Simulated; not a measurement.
## Field-gradient calculation of CuPd

The run: field-gradient calculation of CuPd (Pm-3m, 2 atoms in the cell). Method and program: DFT, PBE, PAW with the program's default frozen-core files, scalar-relativistic, no spin polarisation.

The structure derives from a Materials Project entry. Its volume is 0.96 times that of the source entry. It belongs to a series of runs on one base structure; here: functional pbe, volume scaled by 0.96, PAW files.

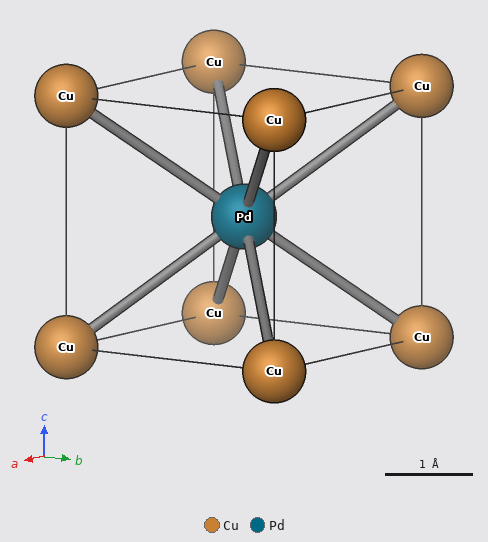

**Figure 1.** The structure (ball-and-stick view of the cell of the calculation, seen at an oblique angle).

The input
```yaml
crystal:
  lattice:
    - [2.9401363245, 0.0, 0.0]
    - [0.0, 2.9401363245, 0.0]
    - [0.0, 0.0, 2.9401363245]
  atoms:
    - { symbol: Cu, position: [0.0, 0.0, 0.0] }
    - { symbol: Pd, position: [0.5, 0.5, 0.5] }
kpoints:
  mp_grid: { grid: [12, 12, 12] }
scf:
  occupations: { method: fermi_dirac, width: 0.08 }
hamiltonian:
  xc: pbe
  pseudopotentials: { kind: paw }
output:
  forces: true
  stress: true
  eigenvalues: true
  efg: { contact_densities: true }
```

Hardware: 1 thread of an Arm (aarch64) CPU, shared host.

Output
```
Pd: output.efg is read without spin–orbit coupling, which moves field gradients at and beside such atoms by some per cent and up to a factor of two; PAW files take it under magnetization.noncollinear and magnetization.spin_orbit
Engine: dft, aarch64-unknown-linux-gnu
Pseudopotentials: kind: paw
Pseudopotential: Cu, paw, valence charge 19, recommended cutoff 420 eV (normal), Cu.paw
Pseudopotential: Pd, paw, valence charge 18, recommended cutoff 420 eV (normal), Pd.paw
Functional definition: PBE
  parameter kappa = 0.804
  parameter beta = 0.06672455060314922
  exchange = pbe_x(kappa = kappa, mu = beta*pi^2/3)
  correlation = pbe_c(beta = beta)
Crystal: 2 atoms, lattice volume = 25.416 Å³
Basis set: ecut = 420 eV, 485 PW (Γ), exchange–correlation on 40×40×40 points (8 copies of the dense FFT grid, shifted against one another)
Bands: 23, of which v1, the nominal top of the filled ones, is band 19 counted from 1 (18 counted from 0)
Symmetry: 48 space group operations
Space group: Pm-3m (ITA 221), of the structure as read, at distance tolerance 2.9e-5 Å
k-points: 84 of 1728
Non-local potential: Cu, projectors of the file, l = 0: 3, l = 1: 2, l = 2: 3, l = 3: 1
Non-local potential: Pd, projectors of the file, l = 0: 2, l = 1: 2, l = 2: 2, l = 3: 1
PAW form: soft (Blöchl's): semilocal exchange-correlation on the pseudo side does not see the compensation charge
PAW one-centre angular grid: Cu, 590 points (default); XC on 64 Gauss nodes
PAW one-centre angular grid: Pd, 590 points (default); XC on 64 Gauss nodes
Initial density: superposition of atomic densities (neutral atoms: chi_scale 0, normalization atom), corrected by the library's trained network
Initial wavefunctions: pseudopotential atomic-orbital guess
Functional: x = pbe(κ = 0.804, μ = 0.2195149727645171), c = pbe(β = 0.06672455060314922)
SCF iter   1: F=—  HF=-13598.193693 eV  |F-HF|=—  |Δ(HF+E_count)|=         —  Δρ=4.18e-3  dr2=4.55e-3  ethr=1.77e-3  ⟨swp⟩=5.7  Hψ=7990  notcnv=0
preconditioner: auto → none  [metal: Δε(μ)=0.012 eV  Ē_g=11.116 eV  σ=0.080 eV  W_gap=0.04  n_scr=6 (ndim 8)  ℏωp=33.8 eV  f_vac=0.000  D(μ)=1.26/eV (n_scr^D=6)  sad-step TF]
SCF iter   2: F=—  HF=-13598.193735 eV  |F-HF|=—  |Δ(HF+E_count)|=   4.23e-5  Δρ=2.43e-3  dr2=1.93e-3  ethr=1.23e-5  ⟨swp⟩=2.1  Hψ=3166  notcnv=0
SCF iter   3: F=—  HF=-13598.193486 eV  |F-HF|=—  |Δ(HF+E_count)|=   2.48e-4  Δρ=8.85e-4  dr2=9.79e-5  ethr=5.22e-6  ⟨swp⟩=2.4  Hψ=2592  notcnv=0
SCF iter   4: F=—  HF=-13598.193421 eV  |F-HF|=—  |Δ(HF+E_count)|=   6.53e-5  Δρ=1.35e-4  dr2=5.28e-6  ethr=2.64e-7  ⟨swp⟩=2.2  Hψ=2929  notcnv=0
iter 5 did not close the SCF: its close was put off for the readings that it lacked (scf_convergence_deferred on its scf_iter line)
SCF iter   5: F=-13598.193421 eV  HF=-13598.193421 eV  |F-HF|=1.12e-8  |Δ(HF+E_count)|=   6.56e-7  Δρ=1.71e-5  dr2=4.09e-8  ethr=1.43e-8  ⟨swp⟩=2.2  Hψ=2656  notcnv=0
SCF iter   6: F=-13598.193421 eV  HF=-13598.193421 eV  |F-HF|=1.39e-9  |Δ(HF+E_count)|=   2.93e-8  Δρ=3.83e-6  dr2=2.03e-9  ethr=1.11e-10  ⟨swp⟩=2.9  Hψ=6514  notcnv=0
SCF 1 converged in 6 iterations: F = -13598.193421 eV  dr2 = 2.03e-9
  greatest PAW one-centre occupation: 1.000 electrons in one spin orbital (limit 2), on the Cu atom at site 0 (counted from 0), in its partial waves of l = 0
```

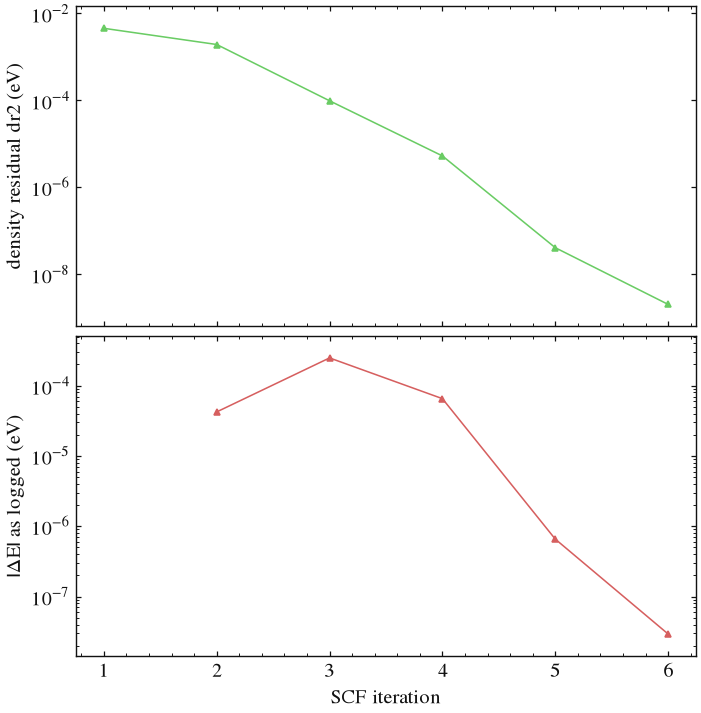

**Figure 2.** Convergence of the self-consistent field: density residual dr2 and size of the energy change against the SCF iteration. The residual falls at every step.

```
SCF converged after 6 iterations
Free energy (F): -13598.193421 eV
Harris-Foulkes:  -13598.193421 eV  (|F-HF|=1.39e-9)
Internal energy: -13598.163685 eV  (E = F + TS)
E sigma→0 (E₀):  -13598.178553 eV
Entropy (-TS):   -0.029736 eV (-14.868 meV/atom)
Fermi energy:    19.187483 eV
--- Per-component energies (eV) ---
  E_band       = -447.349640
  E_kinetic    = 816.512926
  E_local      = -5733.451079  (includes V_loc(G=0)·N_el)
  E_nonlocal   = 608.457247
  E_hartree    = 2486.520247
  E_xc         = -259.312701
  E_vxc        = -328.684062  (∫ρ·V_xc dr)
  E_paw        = -5414.288181  (= ΣΔE_a)
  E_vpaw       = -783.229808  (= ΣTr[D̂ρ^β])
  E_aug_tail   = 0.000494  (compensation charges beyond the density's cutoff)
  E_ewald      = -6102.602637
  E_smearing   = -0.029736  (= −TS)
  E_closure    = 0.000000  (closes the sum)
  Σ components = -13598.193421   (vs F -13598.193421, Δ=0.00e0)
--- Forces (eV/Å), atoms counted from 1 ---
  atom   1  Cu    -0.00000000     0.00000000     0.00000000
  atom   2  Pd     0.00000000    -0.00000000     0.00000000
  max |Σ_I F_I| component: 1.47e-28 eV/Å
--- Stress (GPa, compression-positive) ---
       14.046714       0.000000       0.000000
        0.000000      14.046714       0.000000
        0.000000       0.000000      14.046714
  P = ⅓ Tr σ = 14.0467 GPa (140.467 kbar)
--- PAW observables at the nuclei: V_zz in 10²¹ V/m², potentials from the cell's mean, atoms counted from 1 ---
  atom   1  Cu V_zz =    -0.000000   η = 0.0000   by run symmetry: forbidden
            electrostatic potential = -3766.077246 V   contact ρ = 147562.384059 e/Å³
  atom   2  Pd V_zz =    +0.000000   η = 0.0000   by run symmetry: forbidden
            electrostatic potential = -7254.557881 V   contact ρ = 865653.290171 e/Å³
--- Band table (eV; the first three rows and the last of 84) ---
  k-point 0: bands = ["-92.6620", "-64.7472", "-50.0379", "-50.0379", "-50.0379", "-30.4389", "-30.4389", "-30.4389", "11.0244", "14.3020", "14.3020", "16.5691", "16.5691", "16.5691", "17.9892", "17.9892", "19.0381", "19.0381", "19.0381", "28.3137", "28.3137", "28.3137", "35.6198"]
  k-point 1: bands = ["-92.6620", "-64.7468", "-50.0386", "-50.0379", "-50.0379", "-30.4464", "-30.4383", "-30.4383", "11.1639", "14.3586", "14.3753", "16.5674", "16.5674", "16.6066", "17.9295", "18.0131", "18.9033", "18.9033", "18.9964", "27.4937", "28.6041", "28.6041", "35.5000"]
  k-point 2: bands = ["-92.6619", "-64.7454", "-50.0404", "-50.0377", "-50.0377", "-30.4671", "-30.4369", "-30.4369", "11.5716", "14.5247", "14.5759", "16.5675", "16.5675", "16.7164", "17.7545", "18.0812", "18.5549", "18.5549", "18.8751", "25.7540", "29.4157", "29.4157", "35.1770"]
  k-point 83: bands = ["-92.6604", "-64.7250", "-50.0464", "-50.0464", "-50.0464", "-30.5283", "-30.5283", "-30.5283", "14.9903", "14.9903", "14.9903", "16.3721", "16.3721", "16.3721", "17.8663", "17.8663", "18.9519", "18.9519", "25.8001", "27.3441", "27.3441", "27.3441", "28.7985"]
```

Key numbers

| quantity | value |
| --- | --- |
| outcome | converged |
| space group (tolerance 0.01 Å) | Pm-3m (221) |
| electrons treated | 37 |
| free energy | −13598.1934 eV |
| Fermi energy | 19.187 eV |
| pressure | 14.05 GPa |
| field gradient V_zz (10²¹ V/m²) | zero at all sites |
| largest force (length of the vector) | under 0.001 eV/Å |
| wall time | 3.9 s |
| peak memory | 0.37 GiB |

Notes

The program warns: the field gradients leave out spin–orbit coupling. The cell is under a pressure of 14.0 GPa at this level, so it is not at its equilibrium volume.
